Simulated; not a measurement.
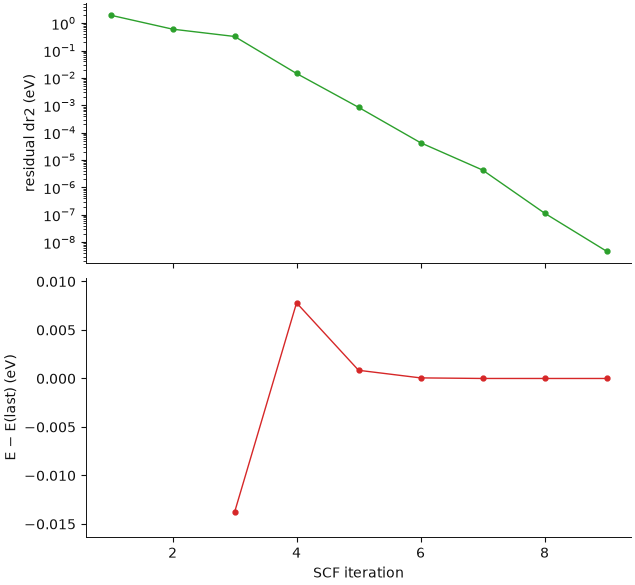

The plot shows the SCF iterations of a calculation: density residual dr2, Harris–Foulkes energy less its last value. The first two energies lie far off the scale and aren't drawn.

SrTiO$_{3}$ (5 atoms in the cell), run with an electronic-structure code.

```
crystal:
  lattice:
    - [3.9861881831, 0.0, 0.0]
    - [0.0, 3.9861881831, 0.0]
    - [0.0, 0.0, 3.9861881831]
  atoms:
    - { symbol: Sr, position: [0.5, 0.5, 0.5] }
    - { symbol: Ti, position: [0.0, 0.0, 0.0] }
    - { symbol: O, position: [0.5, 0.0, 0.0] }
    - { symbol: O, position: [0.0, 0.5, 0.0] }
    - { symbol: O, position: [0.0, 0.0, 0.5] }
basis:
  ecutwfc: 420
kpoints:
  mp_grid: { grid: [8, 8, 8] }
hamiltonian:
  xc: pbe
  hubbard: { sites: [{ species: Ti, l: d, u_eff: 4.0 }] }
scf:
  occupations: { method: gaussian, width: 2.0 }
  max_iter: 75
output:
  forces: true
  eigenvalues: true
  stress: true
```

Launched with:
```bash
dft run input.yaml --threads 1 --pin off --max-ram 2560MiB --backend cpu --events-out ev --progress --plain --runs-dir out
```

Did the calculation converge?

Converged, in 9 iterations. The residual falls at every step. From the first spectrum the program read the system as an insulator and chose the Resta preconditioner.

Read the residual at the first and at the last step drawn.

It starts near 2 and ends near 5 × 10⁻⁹ eV.

Is anything amiss with this input?

The input holds a fault (a smearing of electronvolts). The SCF closed all the same, which doesn't make the results meaningful for the real system.

Timing: the run behind this (5 atoms in its input) took 6.4 s of wall time on one thread of Intel Xeon Platinum 8375C (Ice Lake). The host was shared, so the time is rough. The program was a development build.
